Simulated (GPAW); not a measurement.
# AgO (C2/c): the O K absorption edge, part 2 of 3

Aim: the dependence of the O K near-edge features of AgO (C2/c) on volume.

GPAW 26.7.0; X-ray absorption from dipole matrix elements to empty bands, plane-wave PAW LDA.

So far. Step 2 (Ground state of the crystal): The mesh shows no gap, so the system is treated as a metal and the core electron is put at the Fermi level (neutral cell).

## 4. Spectrum with XCH, O atom 3

The holes are 5.5 Å apart. In GPAW the data set carries the hole's charge, so charge=0 means a charged cell and charge=-1 a neutral one. The excited electron is kept in the cell, where it fills the lowest empty states and screens the hole. After the field has converged, empty bands are computed with the density fixed and the dipole matrix elements are summed.

The absorber has 2 Ag at 2.04 Å and 2 Ag at 2.36 Å (4-fold, site symmetry 2).

xas.py reads:

```python
import numpy as np
from ase import Atoms
from ase.parallel import parprint, paropen
from gpaw import GPAW, PW, FermiDirac, Mixer, MixerDif, setup_paths
from gpaw.test import gen
setup_paths.insert(0, '.')
gen('O', name='fch1s', xcname='LDA', corehole=(1, 0, 1), write_xml=True)
from gpaw.mpi import world
world.barrier()

atoms = Atoms('Ag6O6',
    cell=[[-1.65237837, 0, 5.24067464],
     [5.852, 0, 0],
     [2.926, 5.217, 0]],
    scaled_positions=[[0.5, 0.33333333, 0.83333333],
     [0.5, 0.66666667, 0.16666667],
     [0.5, 0, 0.5],
     [0, 0.16666667, 0.16666667],
     [0, 0.5, 0.5],
     [0, 0.83333333, 0.83333333],
     [0.75, 0.36133333, 0.27733333],
     [0.75, 0.69466667, 0.61066667],
     [0.75, 0.028, 0.944],
     [0.25, 0.63866667, 0.72266667],
     [0.25, 0.972, 0.056],
     [0.25, 0.30533333, 0.38933333]],
    pbc=True)
atoms.calc = calc = GPAW(legacy_gpaw=True, mode=PW(500), xc='LDA', setups={6: 'fch1s'},
    kpts={'size': (3, 4, 4), 'gamma': True}, occupations=FermiDirac(0.1),
    charge=-1, mixer=Mixer(0.1, 5, 50), maxiter=150,
    convergence={'density': 0.0001}, txt='scf.txt')
energy = atoms.get_potential_energy() + calc.get_reference_energy()
ef = calc.get_fermi_level()
out = dict(energy=energy, fermi=ef, forces=atoms.get_forces().tolist())
parprint(f'all-electron energy {energy:.4f} eV, Fermi level {ef:.4f} eV')
ev = np.array([[calc.get_eigenvalues(k, s) for k in range(len(calc.get_ibz_k_points()))] for s in range(calc.get_number_of_spins())])
out['homo'], out['lumo'], out['counts'] = ev[ev < ef].max(), ev[ev > ef].min(), sorted(set((ev < ef).sum((0, 2)).tolist()))
out['filled'] = (ev[:, 0] < ef).sum(1).tolist()

from ase.units import Ha
from gpaw.xas import dipole_matrix_elements
nb = int(calc.get_number_of_electrons() / 2) + 98
top, nb = nb, nb + 8 + nb // 12
nscf = calc.fixed_density(kpts={'size': (4, 4, 4), 'gamma': True}, nbands=nb,
    convergence={'bands': top, 'eigenstates': 1e-5}, maxiter=60, txt='nscf.txt')
cell = atoms.cell.array
ops = [cell.T @ U.T @ np.linalg.inv(cell.T) for U in nscf.wfs.kd.symmetry.op_scc]
E = np.arange(-6, 34, 0.1)
fwhm = np.interp(E, [4, 25], [0.9, 3.5])
Y, X, zero, highest = 0, 0, 1e9, 1e9
for spin in range(nscf.get_number_of_spins()):
    wfs = nscf.wfs
    A = dipole_matrix_elements(wfs.setups[6])
    eps = np.zeros((wfs.kd.nibzkpts, nb))
    d = np.zeros((3, A.shape[1], wfs.kd.nibzkpts, nb), complex)
    for kpt in wfs.kpt_u:
        if kpt.s == spin and 6 in kpt.P_ani:
            eps[kpt.k] = kpt.eps_n * Ha
            d[:, :, kpt.k] = (kpt.weight * wfs.nspins / 2) ** 0.5 * np.inner(A, kpt.P_ani[6])
    world.sum(eps)
    world.sum(d)
    T = np.einsum('amkn,bmkn->abkn', d, d.conj()).real
    T = sum(np.einsum('ai,ijkn,bj->abkn', R, T, R) for R in ops) / len(ops)
    empty = eps > ef
    zero, highest = min(zero, eps[empty].min()), min(highest, eps[:, top - 1].min())
    lines = [(eps, T, empty)] if spin == 0 else lines + [(eps, T, empty)]
for eps, T, empty in lines:
    f = np.einsum('aakn->akn', T).reshape(3, -1)
    x = eps.ravel() - zero
    w = np.interp(x, E, fwhm) / 2.35482
    g = np.exp(-0.5 * ((E[:, None] - x) / w) ** 2) / (w * (2 * np.pi) ** 0.5)
    Y = Y + (f * empty.ravel()) @ g.T
    X = X + (f * ~empty.ravel()) @ g.T
out.update(E=E.round(2).tolist(), xas=Y.tolist(), xes=X.tolist(), zero=zero, valid=highest - zero, nk=len(eps), nb=nb)
for i in range(0, len(E), 10):
    parprint(f'{E[i]:7.2f}', *(f'{v:10.3e}' for v in Y[:, i]))
import json
with paropen('out.json', 'w') as f:
    json.dump(out, f)
```

Started as:

```console
OMP_NUM_THREADS=1 mpirun -n 2 gpaw python xas.py
```

Numbers of over 12 decimals in the logs are rounded to 6 here.

Log:

```text
Input parameters:
  charge: -1
  convergence: {density: 0.0001}
  kpts: {gamma: True,
         size: (3, 4, 4)}
  maxiter: 150
  mixer: {backend: pulay,
          beta: 0.1,
          method: separate,
          nmaxold: 5,
          weight: 50}
  mode: {ecut: 500.0,
         name: pw}
  occupations: {fixmagmom: False,
                name: fermi-dirac,
                width: 0.1}
  setups: {6: fch1s}

Initialize ...

[... PAW data sets ...]

Reference energy: -878403.975206  # eV

Spin-paired calculation

[... convergence settings ...]
Symmetries present (total): 1
  [... symmetry matrices ...]

48 k-points: 3 x 4 x 4 Monkhorst-Pack grid + [0.000000,1/8,1/8]
26 k-points in the irreducible part of the Brillouin zone
       k-points in crystal coordinates                weights
   0:     0.00000000    0.00000000    0.00000000          1/48
   1:     0.00000000    0.00000000    0.25000000          2/48
   2:     0.00000000    0.00000000    0.50000000          1/48
   3:     0.00000000    0.25000000   -0.25000000          2/48
   4:     0.00000000    0.25000000    0.00000000          2/48
   5:     0.00000000    0.25000000    0.25000000          2/48
   6:     0.00000000    0.25000000    0.50000000          2/48
   7:     0.00000000    0.50000000    0.00000000          1/48
   8:     0.00000000    0.50000000    0.25000000          2/48
   9:     0.00000000    0.50000000    0.50000000          1/48
          ...
  25:     0.33333333    0.50000000    0.50000000          2/48

Wave functions: Plane wave expansion
  Cutoff energy: 500.000 eV
  Number of coefficients (min, max): 4044, 4080
  Pulay-stress correction: 0.000000 eV/Ang^3 (de/decut=0.000000)
  Using FFTW library
  Wavefunction extrapolation:
    Improved wavefunction reuse through dual PAW basis

Occupation numbers: Fermi-Dirac:
  width: 0.1000  # eV

Eigensolver
   Davidson(niter=2)

Densities:
  Coarse grid: 30*32*32 grid
  Fine grid: 60*64*64 grid
  Total Charge: 0.000000

Density mixing:
  Method: separate
  Backend: pulay
  Linear mixing parameter: 0.1
  old densities: 5
  Width of damping distribution: 1.1
  Damping of long wavelength oscillations: 50

[... Hamiltonian set-up ...]
Number of atoms: 12
Number of atomic orbitals: 96
Number of bands in calculation: 88
Number of valence electrons: 139
Bands to converge: occupied

... initialized

Initializing position-dependent things.

Density initialized from atomic densities
Creating initial wave functions:
  88 bands from LCAO basis set

            O
                  O
          O      Ag
        Ag
              Ag     O
             O            Ag
                  AO
         Ag

Atomic positions and initial magnetic moments

Positions:
   0 Ag     3.562811    4.347500    2.620337    ( 0.0000,  0.0000,  0.0000)
   1 Ag     3.562811    0.869500    2.620337    ( 0.0000,  0.0000,  0.0000)
   2 Ag     0.636811    2.608500    2.620337    ( 0.0000,  0.0000,  0.0000)
   3 Ag     1.463000    0.869500    0.000000    ( 0.0000,  0.0000,  0.0000)
   4 Ag     4.389000    2.608500    0.000000    ( 0.0000,  0.0000,  0.0000)
   5 Ag     7.315000    4.347500    0.000000    ( 0.0000,  0.0000,  0.0000)
   6 O      1.686716    1.446848    3.930506    ( 0.0000,  0.0000,  0.0000)
   7 O      4.612716    3.185848    3.930506    ( 0.0000,  0.0000,  0.0000)
   8 O      1.686716    4.924848    3.930506    ( 0.0000,  0.0000,  0.0000)
   9 O      5.438905    3.770152    1.310169    ( 0.0000,  0.0000,  0.0000)
  10 O      5.438905    0.292152    1.310169    ( 0.0000,  0.0000,  0.0000)
  11 O      2.512905    2.031152    1.310169    ( 0.0000,  0.0000,  0.0000)

Unit cell:
           periodic     x           y           z      points  spacing
  1. axis:    yes   -1.652378    0.000000    5.240675    30     0.1747
  2. axis:    yes    5.852000    0.000000    0.000000    32     0.1538
  3. axis:    yes    2.926000    5.217000    0.000000    32     0.1630

  Lengths:   5.495000   5.852000   5.981519
  Angles:   60.713732  98.458747 107.500000

Effective grid spacing dv^(1/3) = 0.1733

iter:   1   -93.042756
iter:   2   -82.633964   -1.31  -1.25
iter:   3   -76.275153   -1.34  -1.41
iter:   4   -75.333105   -2.14  -1.59
iter:   5   -74.814755   -2.49  -1.65
iter:   6   -74.617193   -3.20  -1.77
iter:   7   -74.501766   -3.43  -1.94
iter:   8   -74.487768   -3.83  -2.40
iter:   9   -74.486790c  -5.04  -2.83
iter:  10   -74.485965c  -5.18  -2.93
iter:  11   -74.485529c  -5.20  -3.11
iter:  12   -74.485395c  -5.79  -3.45
iter:  13   -74.485413c  -6.20  -3.66
iter:  14   -74.485415c  -7.15  -3.93
iter:  15   -74.485426c  -6.81  -4.07c
iter:  16   -74.485426c  -7.73c -4.31c

Converged after 16 iterations.

Dipole moment: (-0.212583, -0.104367, 0.177143) |e|*Ang

Energy contributions relative to reference atoms: (reference = -878403.975206)

Kinetic:        +50.866040
Potential:      -60.394069
External:        +0.000000
XC:             -65.038079
Entropy (-ST):   -0.242828
Local:           +0.202096
SIC:             +0.000000
--------------------------
Free energy:    -74.606840
Extrapolated:   -74.485426

Showing only first 2 kpts
 Kpt  Band  Eigenvalues  Occupancy
  0    67      4.11250    2.00000
  0    68      4.87293    1.99011
  0    69      5.83109    0.02737
  0    70      5.98857    0.00573

  1    67      4.60761    1.99930
  1    68      4.93565    1.98156
  1    69      5.78038    0.04504
[...]
Fermi level: 5.40333

No gap
No difference between direct/indirect transitions

Forces in eV/Ang:
  0 Ag   -0.04523   -0.11624   -0.10334
  1 Ag    0.63942   -0.25154   -0.50042
  2 Ag   -0.57163    0.55833   -0.72723
  3 Ag   -0.63944   -0.25152    0.50044
  4 Ag    0.57165    0.55833    0.72730
  5 Ag    0.04523   -0.11622    0.10330
  6 O     0.00005   -0.72020   -0.00005
  7 O    -0.00004   -0.20848   -0.00003
  8 O     0.00004   -0.36491   -0.00001
  9 O    -0.00001    0.46879    0.00002
 10 O    -0.00004    0.22189    0.00001
 11 O     0.00004    0.23113    0.00004
Scalar-relativistic atomic LDA calculation for O (Oxygen, Z=8)
Core hole in 1s state (1s occupation: 1.0)
300 radial gridpoints.
|------------------------------------------------|
|------------------------------------------------|
[... the atom generator's iteration count ...]

Energy contributions:
-------------------------
Kinetic:      +54.046737
XC:            -5.876031
Potential:   -102.458324
-------------------------
Total:        -54.287618

state      eigenvalue         ekin         rmax
-----------------------------------------------
1s^1.0 :   -21.731873    30.611423        0.127
2s^2.0 :    -1.594915     4.066245        0.801
2p^4.0 :    -1.067100     3.825706        0.682
-----------------------------------------------
(units: Bohr and Hartree)

Generating PAW setup
Kinetic energy of the core from tauc = 30.636371
Cutoffs:
rc(s)=1.300
rc(p)=1.130
rc(d)=1.170
rc(vbar)=1.300
rc(comp)=1.260
rc(nct)=1.300

Kinetic energy of the core states: 30.611423
Charge: 1.0
Core electrons: 1.0
Valence electrons: 6.0
Pseudo-core charge: 0.000198
Shape function alpha=6.299
Pseudo-electron charge 5.280306
state    eigenvalue         norm
--------------------------------
2s(2) :    -1.594915     1.065643
*s    :    -0.594915
2p(4) :    -1.067100     0.787205
*p    :    -0.067100
*d    :     0.000000
--------------------------------

Diagonalizing with gridspacing h=0.050

state   all-electron     PAW
-------------------------------
2s:      -1.594915    -1.596334
2p:      -1.067100    -1.073375
*d:                   -0.060686
*f:                   -0.013559
-------------------------------
all-electron energy -878478.4606 eV, Fermi level 5.4033 eV
[...]
31.00  4.995e-05  4.473e-05  5.727e-05
  32.00  5.118e-05  4.189e-05  5.536e-05
  33.00  5.043e-05  4.235e-05  5.519e-05
```

Wall time 6.3 min (2 MPI ranks of Arm Neoverse V2, shared host); peak memory 0.71 GiB; 13 min of CPU time.

The O K spectrum, O atom 3, excited-electron core hole (neutral cell) (energy from the lowest empty level; intensity scaled to a mean of 1 over the first 20 eV; polarised curves are means over the symmetry-equivalent atoms):

```csv
E (eV),isotropic,ε ∥ x,ε ∥ y,ε ∥ z
-2.0,0.00,0.00,0.00,0.00
-0.5,0.35,0.50,0.23,0.33
1.0,0.47,0.80,0.28,0.34
2.5,0.29,0.22,0.40,0.24
4.0,1.30,1.21,1.46,1.25
5.5,1.98,2.09,2.36,1.50
7.0,1.65,2.40,1.28,1.26
8.5,0.88,0.83,0.74,1.06
10.0,0.88,0.74,0.74,1.15
11.5,0.81,0.71,0.58,1.15
13.0,0.90,0.80,0.66,1.24
14.5,0.97,0.69,0.65,1.56
16.0,0.80,0.55,0.79,1.06
17.5,0.71,0.49,1.03,0.62
19.0,0.78,0.61,1.10,0.62
20.5,0.96,0.91,1.25,0.73
22.0,1.19,1.47,1.36,0.75
23.5,1.16,1.63,1.12,0.72
25.0,0.91,1.24,0.84,0.66
26.5,0.79,0.89,0.83,0.64
28.0,0.84,0.81,0.94,0.79
29.5,0.92,0.84,0.93,0.99
31.0,0.90,0.89,0.80,1.02
```

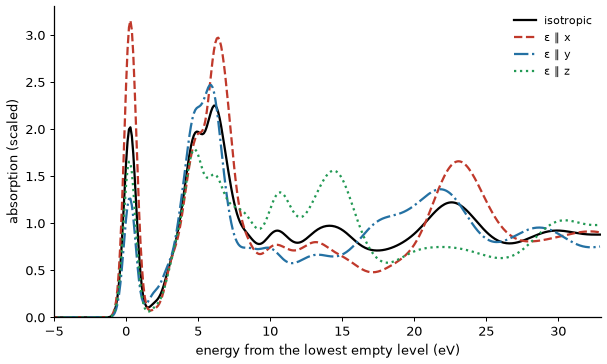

The O K edge, O atom 3, excited-electron core hole (neutral cell): main maxima at 0.3, 6.1 and 22.6 eV.

Main maxima below 24 eV (height): 0.3 eV (2.02), 6.1 eV (2.25), 10.5 eV (0.92), 14.1 eV (0.97) and 22.6 eV (1.22). A K edge sees empty p states on the absorber.

The total-energy difference is 532.79 eV. One term is added: -8.83 eV, since the hole is spin-paired here and a spin-polarised one costs that much less in the free atom (computed apart). The photon energy is then 523.96 eV. The functional leaves an error in such absolute values: in the free atom LDA prices this hole 4.1 eV below PBE (computed apart), and PBE is itself good to a few eV.

## 5. Reference energy of the supercell

The cell changes for the next run, so it gets a reference energy of its own.

The cell differs from the one that the last finished run ended in (a 5.495 → 5.325 Å, b 5.852 → 5.671 Å, c 5.982 → 5.796 Å).

scf.py reads:

```python
import numpy as np
from ase import Atoms
from ase.parallel import parprint, paropen
from gpaw import GPAW, PW, FermiDirac, Mixer, MixerDif, setup_paths
from gpaw.test import gen
setup_paths.insert(0, '.')
gen('O', name='nch1s', xcname='LDA', corehole=(1, 0, 0), write_xml=True)
from gpaw.mpi import world
world.barrier()

atoms = Atoms('Ag6O6',
    cell=[[-1.60124074, 0, 5.07848681],
     [5.67089294, 0, 0],
     [2.83544647, 5.05554485, 0]],
    scaled_positions=[[0.5, 0.33333333, 0.83333333],
     [0.5, 0.66666667, 0.16666667],
     [0.5, 0, 0.5],
     [0, 0.16666667, 0.16666667],
     [0, 0.5, 0.5],
     [0, 0.83333333, 0.83333333],
     [0.75, 0.36133333, 0.27733333],
     [0.75, 0.69466667, 0.61066667],
     [0.75, 0.028, 0.944],
     [0.25, 0.63866667, 0.72266667],
     [0.25, 0.972, 0.056],
     [0.25, 0.30533333, 0.38933333]],
    pbc=True)
atoms.calc = calc = GPAW(legacy_gpaw=True, mode=PW(500), xc='LDA', setups={6: 'nch1s'},
    kpts={'size': (3, 4, 4), 'gamma': True}, occupations=FermiDirac(0.1),
    charge=0, mixer=Mixer(0.1, 5, 50), maxiter=150,
    convergence={'density': 0.0001}, txt='scf.txt')
energy = atoms.get_potential_energy() + calc.get_reference_energy()
ef = calc.get_fermi_level()
out = dict(energy=energy, fermi=ef, forces=atoms.get_forces().tolist())
parprint(f'all-electron energy {energy:.4f} eV, Fermi level {ef:.4f} eV')
ev = np.array([[calc.get_eigenvalues(k, s) for k in range(len(calc.get_ibz_k_points()))] for s in range(calc.get_number_of_spins())])
out['homo'], out['lumo'], out['counts'] = ev[ev < ef].max(), ev[ev > ef].min(), sorted(set((ev < ef).sum((0, 2)).tolist()))
out['filled'] = (ev[:, 0] < ef).sum(1).tolist()
import json
with paropen('out.json', 'w') as f:
    json.dump(out, f)
```

Started as:

```console
OMP_NUM_THREADS=1 mpirun -n 2 gpaw python scf.py
```

Log:

```text
Input parameters:
  convergence: {density: 0.0001}
  kpts: {gamma: True,
         size: (3, 4, 4)}
  maxiter: 150
  mixer: {backend: pulay,
          beta: 0.1,
          method: separate,
          nmaxold: 5,
          weight: 50}
  mode: {ecut: 500.0,
         name: pw}
  occupations: {fixmagmom: False,
                name: fermi-dirac,
                width: 0.1}
  setups: {6: nch1s}

Initialize ...

[...]
2s(2) :    -0.872866     1.079797
*s    :     0.127134
2p(4) :    -0.337925     0.876472
*p    :     0.662075
*d    :     0.000000
--------------------------------

Diagonalizing with gridspacing h=0.050

state   all-electron     PAW
-------------------------------
2s:      -0.872866    -0.873954
2p:      -0.337925    -0.341740
*d:                    0.050276
*f:                    0.077289
-------------------------------
all-electron energy -879011.3766 eV, Fermi level 6.7937 eV
[key lines of the parts left out:]
Converged after 11 iterations.
Dipole moment: (-0.000000, -0.000000, 0.000000) |e|*Ang
Free energy:    -56.833416
Fermi level: 6.79371
```

Wall time 79 s (2 MPI ranks); peak memory 0.36 GiB.

Reference energy: -879011.377 eV with the cores included.

## 6. Spectrum with XCH, O atom 3

Shorter bonds are expected to push antibonding states and scattering resonances up, and longer ones down; the cell is scaled to test that.

Changed against the first core-hole run: volume scale from 1 to 0.91.

Changes to xas.py since step 4:

```diff
@@ -11,5 +11,5 @@
 atoms = Atoms('Ag6O6',
-    cell=[[-1.65237837, 0, 5.24067464],
-     [5.852, 0, 0],
-     [2.926, 5.217, 0]],
+    cell=[[-1.60124074, 0, 5.07848681],
+     [5.67089294, 0, 0],
+     [2.83544647, 5.05554485, 0]],
     scaled_positions=[[0.5, 0.33333333, 0.83333333],
@@ -41,3 +41,3 @@
 from gpaw.xas import dipole_matrix_elements
-nb = int(calc.get_number_of_electrons() / 2) + 98
+nb = int(calc.get_number_of_electrons() / 2) + 90
 top, nb = nb, nb + 8 + nb // 12
```

Started as:

```console
OMP_NUM_THREADS=1 mpirun -n 2 gpaw python xas.py
```

Log:

```text
Input parameters:
  charge: -1
  convergence: {density: 0.0001}
  kpts: {gamma: True,
         size: (3, 4, 4)}
  maxiter: 150
  mixer: {backend: pulay,
          beta: 0.1,
          method: separate,
          nmaxold: 5,
          weight: 50}
  mode: {ecut: 500.0,
         name: pw}
  occupations: {fixmagmom: False,
                name: fermi-dirac,
                width: 0.1}
  setups: {6: fch1s}

Initialize ...

[...]
*p    :    -0.067100
*d    :     0.000000
--------------------------------

Diagonalizing with gridspacing h=0.050

state   all-electron     PAW
-------------------------------
2s:      -1.594915    -1.596334
2p:      -1.067100    -1.073375
*d:                   -0.060686
*f:                   -0.013559
-------------------------------
all-electron energy -878478.2023 eV, Fermi level 6.8501 eV
[...]
32.00  4.926e-05  4.753e-05  5.714e-05
  33.00  5.059e-05  4.291e-05  5.596e-05
[key lines of the parts left out:]
Converged after 16 iterations.
Dipole moment: (-0.208276, -0.105305, 0.176874) |e|*Ang
Free energy:    -74.336345
Fermi level: 6.85009
```

Wall time 5.6 min (2 MPI ranks); peak memory 0.65 GiB.

```csv
E (eV),first run,this run
-2.0,0.00,0.00
-1.0,0.02,0.02
0.0,1.64,1.70
1.0,0.47,0.61
2.0,0.16,0.13
3.0,0.55,0.42
4.0,1.30,1.20
5.0,1.97,2.00
6.0,2.23,1.99
7.0,1.65,1.91
8.0,0.98,1.17
9.0,0.79,0.85
10.0,0.88,0.80
11.0,0.88,0.92
12.0,0.80,0.78
13.0,0.90,0.78
14.0,0.97,0.90
15.0,0.93,0.93
16.0,0.80,0.88
17.0,0.72,0.77
18.0,0.72,0.72
19.0,0.78,0.74
20.0,0.89,0.80
21.0,1.05,0.91
22.0,1.19,1.07
23.0,1.21,1.19
24.0,1.08,1.19
25.0,0.91,1.06
26.0,0.80,0.89
27.0,0.79,0.78
28.0,0.84,0.74
29.0,0.90,0.78
30.0,0.92,0.85
31.0,0.90,0.90
32.0,0.88,0.90
```

The scaled spectrum changes by 9 % r.m.s. Another feature, at 0.3 eV (2.17), becomes the highest below 16 eV; the one at 6.1 eV (2.25) is now at 6.5 eV (2.14).

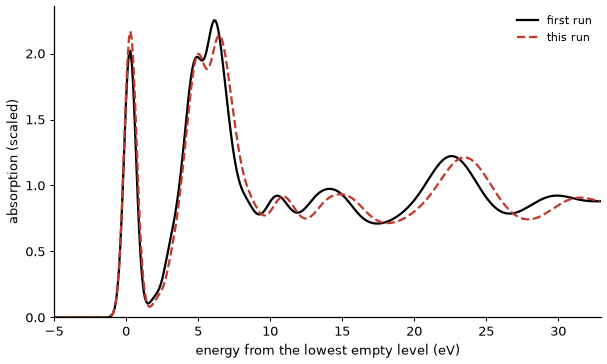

The effect of the change (volume scale from 1 to 0.91).

The photon energy of the zero moves by +0.38 eV.

## 7. Supercell without a hole, the energy reference

The cell and mesh change for the next run, so it gets a reference energy of its own.

The cell differs from the one that the last finished run ended in (a 5.325 → 5.549 Å, b 5.671 → 5.910 Å, c 5.796 → 6.041 Å).

Changes to scf.py since step 5:

```diff
@@ -11,5 +11,5 @@
 atoms = Atoms('Ag6O6',
-    cell=[[-1.60124074, 0, 5.07848681],
-     [5.67089294, 0, 0],
-     [2.83544647, 5.05554485, 0]],
+    cell=[[-1.66873961, 0, 5.29256589],
+     [5.90994436, 0, 0],
+     [2.95497218, 5.26865682, 0]],
     scaled_positions=[[0.5, 0.33333333, 0.83333333],
@@ -28,3 +28,3 @@
 atoms.calc = calc = GPAW(legacy_gpaw=True, mode=PW(500), xc='LDA', setups={6: 'nch1s'},
-    kpts={'size': (3, 4, 4), 'gamma': True}, occupations=FermiDirac(0.1),
+    kpts={'size': (3, 3, 3), 'gamma': True}, occupations=FermiDirac(0.1),
     charge=0, mixer=Mixer(0.1, 5, 50), maxiter=150,
```

Started as:

```console
OMP_NUM_THREADS=1 mpirun -n 2 gpaw python scf.py
```

Log:

```text
Input parameters:
  convergence: {density: 0.0001}
  kpts: {gamma: True,
         size: (3, 3, 3)}
  maxiter: 150
  mixer: {backend: pulay,
          beta: 0.1,
          method: separate,
          nmaxold: 5,
          weight: 50}
  mode: {ecut: 500.0,
         name: pw}
  occupations: {fixmagmom: False,
                name: fermi-dirac,
                width: 0.1}
  setups: {6: nch1s}

Initialize ...

[...]
2s(2) :    -0.872866     1.079797
*s    :     0.127134
2p(4) :    -0.337925     0.876472
*p    :     0.662075
*d    :     0.000000
--------------------------------

Diagonalizing with gridspacing h=0.050

state   all-electron     PAW
-------------------------------
2s:      -0.872866    -0.873954
2p:      -0.337925    -0.341740
*d:                    0.050276
*f:                    0.077289
-------------------------------
all-electron energy -879010.9903 eV, Fermi level 4.9392 eV
[key lines of the parts left out:]
Converged after 11 iterations.
Dipole moment: (-0.000000, -0.000000, 0.000000) |e|*Ang
Free energy:    -56.450867
Fermi level: 4.93923
```

Run time: 48 s. Hardware: 2 MPI ranks; peak memory 0.32 GiB; 96 s of CPU time.

Reference energy: -879010.990 eV with the cores included.

(Part 2 of 3 ends here.)

[Banner, clock and machine lines of the logs are left out without a mark of their own.]

[Logs are printed without paths, hosts, clocks, repeated set-up lines and the standing remarks that a program may print on its own settings, such as how far it seeks lower states.]

[Hosts, paths, dates, database ids (printed as entryN), source tags and the programs' standing remarks are cut or masked in the printed files.]

[Lists of maxima count a maximum above −3 eV only where it reaches 4 % of the highest in the window and stands out from its surroundings by 2 % of it (1.5 % where it reaches 55 %); shoulders and weaker maxima are passed over, and of the rest the first, up to two pre-edge ones and the few strongest are named.]
